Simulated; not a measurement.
# Atoms in CsGeCl₃

CsGeCl₃, trigonal, space group R3m (No. 160), a = 7.457 Å and c = 9.202 Å. This is the relaxed structure, by PBEsol.

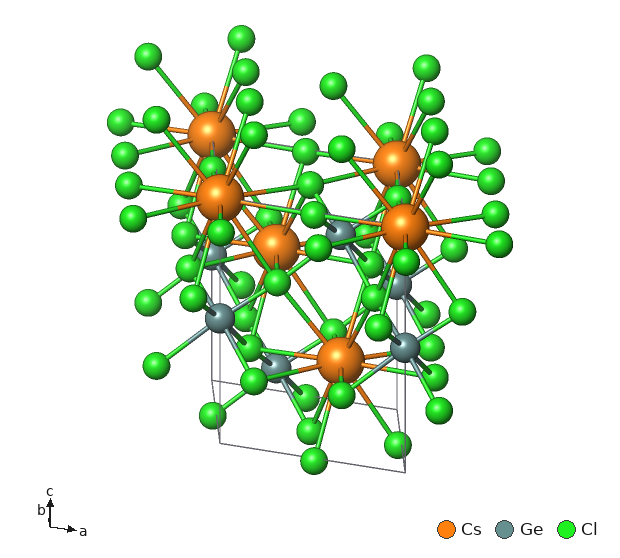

The frame is the conventional cell. Atoms beyond the cell are drawn where they complete the neighbours of those inside.

## Questions

1. By how many Cl atoms is Cs surrounded, and in which shape?
2. How many Cl atoms surround each Ge, and how are they arranged?

## Answers

1. Twelve Cl, at the corners of a cuboctahedron, 3.73–3.77 Å away.
2. Six Cl, at the corners of a distorted octahedron, three at 2.43 Å and three at 2.86 Å.

The run says nothing on whether this crystal structure is the stable one.

Run time: 15 s on 4 threads of Arm Neoverse V1, shared host (cell relaxation, PBEsol, CsGeCl3, 5 atoms, k-mesh 5×5×5, cutoff 420 eV).
